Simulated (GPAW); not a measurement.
# X-ray absorption near the Ag L₃ edge of TiAg with and without a core hole

TiAg in the tetragonal space group P4/mmm; a = 2.902 Å and c = 4.077 Å. Nearest to the absorbing atom are eight Ti at 2.89 Å and four Ag at 2.90 Å. GPAW gave the spectrum, with PBE and dipole transitions into the empty bands. The lines are broadened by a Gaussian of 2.4 eV full width that widens to 3.5 eV at 25 eV.

Both curves are for the same site and scaled to the same mean over the first 20 eV, so a change of the whole doesn't show. Each counts energy from its own Fermi level.

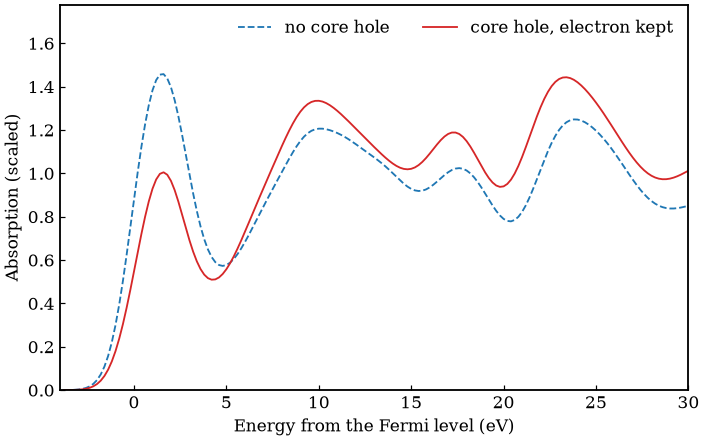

With the hole, the first 6 eV of the scaled curve hold 26 % less weight than without it. Point by point the curves differ by up to 31 % of the greatest height. In a metal the hole can pull levels below the Fermi level, where they fill and no longer absorb. The L₂ edge, which follows at higher energy, isn't included. With holes 5.8 Å apart the shape may not be converged with the size of the cell.

Values given without a source come from calculations.

Wall times of the underlying runs (GPAW, PBE, TiAg, cutoff 430 eV), all on 4 MPI ranks of Intel Xeon Platinum 8488C (Sapphire Rapids), shared host:

| run | atoms | k-mesh | spectrum's k-mesh | empty bands | core hole | wall time |
| --- | --- | --- | --- | --- | --- | --- |
| SCF | 2 | 9×9×6 | – | – | – | 7.6 s |
| core-level spectrum | 2 | 12×12×8 | 9×9×6 | 29 | – | 21 s |
| core-level spectrum | 8 | 6×6×6 | 6×6×6 | 105 | XCH | 87 s |
